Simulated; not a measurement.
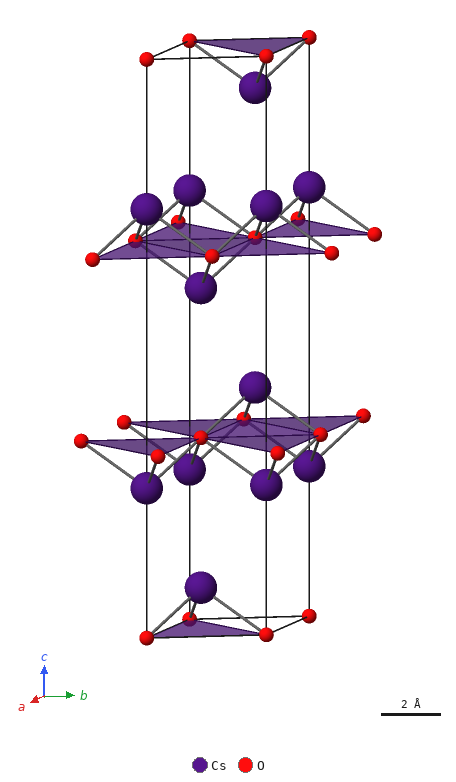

**Figure 1.** The structure as given in the input (polyhedral view of the cell 3 times as large as that of the calculation, set on its symmetry axes, seen slightly off an axis; polyhedra are completed across the faces of the cell). An atom can appear more than once, as a periodic image.

## Single-point calculation, with input and output: Cs₂O

Cs₂O (R-3m, 3 atoms in the cell), computed with DFT, PBEsol, plane waves, PAW, spin-orbit coupling.

The structure derives from an entry of the Crystallography Open Database.

## Input
```yaml
crystal:
  lattice:
    - [2.071187284222, 1.195800536087, 6.6820179359]
    - [-2.071187284222, 1.195800536087, 6.6820179359]
    - [0.0, -2.391601072175, 6.6820179359]
  atoms:
    - { symbol: Cs, position: [0.2589267326, 0.2589267326, 0.2589267326] }
    - { symbol: Cs, position: [0.7410732674, 0.7410732674, 0.7410732674] }
    - { symbol: O, position: [0.0, 0.0, 0.0] }
basis:
  ecutwfc: 420
  ecutrho_ratio: 4
kpoints:
  mp_grid: { grid: [10, 10, 10] }
hamiltonian:
  xc: pbesol
scf:
  occupations: { method: gaussian, width: 0.05 }
output:
  forces: true
  stress: true
magnetization:
  noncollinear: true
  spin_orbit: true
```

Run on 4 threads of Arm Neoverse V1, 24 GiB of memory available, shared host.

Run as:
```bash
dft run input.yaml --threads 4 --pin off --max-ram 9216MiB --backend cpu --events-out ev --progress --plain --runs-dir out
```

## Log
```
basis.fft_grid_basis auto: the FFT boxes are laid along the combinations [[1, 0, -1], [0, 1, -1], [0, 0, 1]] of the cell's own vectors, 4.142, 4.142 and 7.097 Å long. The dense box has 30×30×48 points. Along the cell's own vectors, as sized, it would have 48×48×48, 2.56 times as many. Of the 12 symmetry operations that the crystal satisfies within crystal.symmetry.tolerance (time reversal apart; of a slab, those that keep its plane) the dense box along the cell's own vectors carries 12, and the one as laid loses 8 of those. basis.fft_grid_basis: typed keeps the cell's own vectors: state it where this run's energies or levels are differenced outside the engine with another run's, or held beside a run that keeps those vectors.
Engine: dft, aarch64-unknown-linux-gnu
Pseudopotentials: kind: paw_fr
Pseudopotential: Cs, paw_fr, valence charge 9, recommended cutoff 420 eV (normal), Cs.paw#standard-fr
Pseudopotential: O, paw_fr, valence charge 6, recommended cutoff 420 eV (normal), O.paw#standard-fr
Functional definition: PBEsol
  exchange = pbesol_x
  correlation = pbesol_c
non-collinear run that drives no moment, with spin-orbit: no starting moment large enough to seed its density (crystal.atoms[].spin), no starting occupations that ask for one, no magnetisation constraint and no magnetic field, so the semilocal B_xc is pinned to zero
Crystal: 3 atoms, lattice volume = 99.297 Å³
Basis set: ecut = 420 eV, 1901 PW (Γ), FFT grids on a1−a3, a2−a3, a3, exchange–correlation on 60×60×96 points (8 copies of the dense FFT grid, shifted against one another)
Bands: 32, of which v1, the nominal top of the filled ones, is band 24 counted from 1 (23 counted from 0)
Symmetry: 12 space group operations + 12 with time reversal
Magnetic group: BNS 166.98 (UNI 1328), of the structure as read, at distance tolerance 4.6e-5 Å
k-points: 116 of 1000
Projection manifold: j_resolved (fully-relativistic pseudo-atomic orbitals)
Non-local potential: Cs, projectors of the file, l = 0: 3, l = 1: 4, l = 2: 4, l = 3: 4
Non-local potential: O, projectors of the file, l = 0: 2, l = 1: 4, l = 2: 2
PAW form: soft (Blöchl's): semilocal exchange-correlation on the pseudo side does not see the compensation charge
PAW frozen core: Cs, regenerated for the run's functional, and the local potential with it (the file was generated under x = pbe(κ = 0.804, μ = 0.2195149727645171), c = pbe(β = 0.06672455060314922))
PAW frozen core: O, regenerated for the run's functional, and the local potential with it (the file was generated under x = pbe(κ = 0.804, μ = 0.2195149727645171), c = pbe(β = 0.06672455060314922))
PAW one-centre angular grid: Cs, 194 points (default); XC on 64 Gauss nodes
PAW one-centre angular grid: O, 110 points (default); XC on 64 Gauss nodes
Initial density: superposition of atomic densities (chi_scale 0.1, normalization cell, long waves kept (reshape's long-wave potential 0.13 eV rms))
Initial wavefunctions: pseudopotential atomic-orbital guess
Functional: x = pbesol(κ = 0.804, μ = 0.12345679012345678), c = pbesol(β = 0.046)
SCF iter   1: F=—  HF=-11743.176097 eV  |F-HF|=—  |Δ(HF+E_count)|=         —  Δρ=1.15e-1  dr2=1.58e1  dr2_m=0.00e0 (ungated)  ethr=3.10e-3  |M|=0.00e0 ∫|m|=0.00e0 μB  |m|>n=0.0e0 m-floor=0.0e0 τ_xc=0.0e0  β_m=0.30  ⟨swp⟩=10.6  Hψ=12019  notcnv=0  defer=14
preconditioner: auto → Kerker (q_TF=auto, 2.153 Å⁻¹)  [metal: Δε(μ)=0.038 eV  Ē_g=9.568 eV  σ=0.050 eV  W_gap=0.41  n_scr=16 (ndim 8)  ℏωp=16.7 eV  f_vac=0.000  D(μ)=2.30/eV (n_scr^D=16)]
spin=Noncollinear: Kerker preconditioning applied to the charge; magnetization (m_x, m_y, m_z) channels mix plain (no charge-response kernel on spin).
SCF iter   2: F=—  HF=-11741.383330 eV  |F-HF|=—  |Δ(HF+E_count)|=    1.79e0  Δρ=1.56e-2  dr2=3.62e-1  dr2_m=0.00e0 (ungated)  ethr=3.10e-3  |M|=0.00e0 ∫|m|=0.00e0 μB  |m|>n=0.0e0 m-floor=0.0e0 τ_xc=0.0e0  β_m=0.29  ⟨swp⟩=3.1  Hψ=4430  notcnv=0  defer=288
preconditioner: auto → none  [insulator: Δε(μ)=1.031 eV  Ē_g=10.184 eV  σ=0.050 eV  W_gap=1.00  n_scr=16 (ndim 8)  ℏωp=16.7 eV  f_vac=0.000  D(μ)=0.00/eV (n_scr^D=0)  ε∞_Penn≈3.7]
SCF iter   3: F=—  HF=-11741.373646 eV  |F-HF|=—  |Δ(HF+E_count)|=   9.68e-3  Δρ=9.13e-3  dr2=1.18e-1  dr2_m=0.00e0 (ungated)  ethr=1.51e-3  |M|=0.00e0 ∫|m|=0.00e0 μB  |m|>n=0.0e0 m-floor=0.0e0 τ_xc=0.0e0  β_m=0.51  ⟨swp⟩=2.2  Hψ=2916  notcnv=0  defer=288
SCF iter   4: F=—  HF=-11741.422642 eV  |F-HF|=—  |Δ(HF+E_count)|=   4.90e-2  Δρ=3.99e-3  dr2=2.21e-2  dr2_m=0.00e0 (ungated)  ethr=4.91e-4  |M|=0.00e0 ∫|m|=0.00e0 μB  |m|>n=0.0e0 m-floor=0.0e0 τ_xc=0.0e0  β_m=0.48  ⟨swp⟩=3.0  Hψ=3410  notcnv=0  defer=302
SCF iter   5: F=—  HF=-11741.425526 eV  |F-HF|=—  |Δ(HF+E_count)|=   2.88e-3  Δρ=8.77e-4  dr2=8.64e-4  dr2_m=0.00e0 (ungated)  ethr=9.20e-5  |M|=0.00e0 ∫|m|=0.00e0 μB  |m|>n=0.0e0 m-floor=0.0e0 τ_xc=0.0e0  β_m=0.54  ⟨swp⟩=2.7  Hψ=3043  notcnv=0  defer=302
SCF iter   6: F=—  HF=-11741.425698 eV  |F-HF|=—  |Δ(HF+E_count)|=   1.72e-4  Δρ=2.81e-4  dr2=4.81e-5  dr2_m=0.00e0 (ungated)  ethr=3.60e-6  |M|=0.00e0 ∫|m|=0.00e0 μB  |m|>n=0.0e0 m-floor=0.0e0 τ_xc=0.0e0  β_m=0.64  ⟨swp⟩=2.4  Hψ=2917  notcnv=0  defer=302
SCF iter   7: F=—  HF=-11741.425736 eV  |F-HF|=—  |Δ(HF+E_count)|=   3.80e-5  Δρ=7.25e-5  dr2=1.20e-5  dr2_m=0.00e0 (ungated)  ethr=2.00e-7  |M|=0.00e0 ∫|m|=0.00e0 μB  |m|>n=0.0e0 m-floor=0.0e0 τ_xc=0.0e0  β_m=0.82  ⟨swp⟩=2.1  Hψ=3149  notcnv=0  defer=302
SCF iter   8: F=-11741.425737 eV  HF=-11741.425737 eV  |F-HF|=1.86e-8  |Δ(HF+E_count)|=   7.07e-7  Δρ=8.12e-6  dr2=5.76e-8  dr2_m=0.00e0 (ungated)  ethr=4.17e-10  |M|=0.00e0 ∫|m|=0.00e0 μB  |m|>n=0.0e0 m-floor=0.0e0 τ_xc=0.0e0  ⟨swp⟩=3.6  Hψ=7959  notcnv=0
SCF 1 converged in 8 iterations: F = -11741.425737 eV  dr2 = 5.76e-8
  greatest PAW one-centre occupation: 0.928 electrons in one spin orbital (limit 2), on the Cs atom at site 1 (counted from 0), in its partial waves of l = 0
SCF converged after 8 iterations
Magnetization: |M| = 0.0000 μB,  M = (+0.0000, +0.0000, +0.0000) μB
Absolute magnetization: 0.0000 μB (∫|m|)
  site 0: m = (+0.0000, +0.0000, +0.0000) μB, |m| = 0.0000 μB  (R = 1.16 Å)
  site 1: m = (+0.0000, +0.0000, +0.0000) μB, |m| = 0.0000 μB  (R = 1.16 Å)
  site 2: m = (+0.0000, +0.0000, +0.0000) μB, |m| = 0.0000 μB  (R = 1.16 Å)
Free energy (F): -11741.425737 eV
Harris-Foulkes:  -11741.425737 eV  (|F-HF|=1.86e-8)
Internal energy: -11741.425737 eV  (E = F + TS)
E sigma→0 (E₀):  -11741.425737 eV
Fermi energy:    6.588499 eV
--- Per-component energies (eV) ---
  E_band       = -68.477246
  E_kinetic    = 461.537543
  E_local      = -1018.295997  (includes V_loc(G=0)·N_el)
  E_nonlocal   = 110.954862
  E_hartree    = 402.646077
  E_xc         = -420.728498
  E_vxc        = -349.206751  (∫ρ·V_xc dr)
  E_paw        = -10126.822538  (= ΣΔE_a)
  E_vpaw       = -78.767296  (= ΣTr[D̂ρ^β])
  E_aug_tail   = 0.002368  (compensation charges beyond the density's cutoff)
  E_ewald      = -1151.044603
  E_core_change = 0.325049  (= ΣΔE_core)
  E_smearing   = -0.000000  (= −TS)
  E_closure    = 0.000000  (closes the sum)
  Σ components = -11741.425737   (vs F -11741.425737, Δ=0.00e0)
--- Forces (eV/Å), atoms counted from 1 ---
  atom   1  Cs    -0.00000000    -0.00000000     0.00887810
  atom   2  Cs     0.00000000     0.00000000    -0.00887810
  atom   3  O     -0.00000000     0.00000000    -0.00000000
  max |Σ_I F_I| component: 1.73e-18 eV/Å
--- Stress (GPa, compression-positive) ---
       -0.178036       0.000000       0.000000
        0.000000      -0.178036      -0.000000
        0.000000      -0.000000       0.117194
  P = ⅓ Tr σ = -0.0796 GPa (-0.796 kbar)
```

## Key numbers

- outcome: converged
- space group (tolerance 0.01 Å): R-3m (166)
- electrons treated: 24
- free energy: −11741.4257 eV
- Fermi energy: 6.588 eV
- net moment of the cell: 0.00 μB
- integrated absolute moment: 0.00 μB
- pressure: −0.08 GPa
- largest force (length of the vector): 0.009 eV/Å
- wall time: 16 s (CPU time 62 s)
- peak memory: 0.94 GiB

## Remarks

Settings chosen away from the usual ones: kpoints.mp_grid.grid = [10, 10, 10].
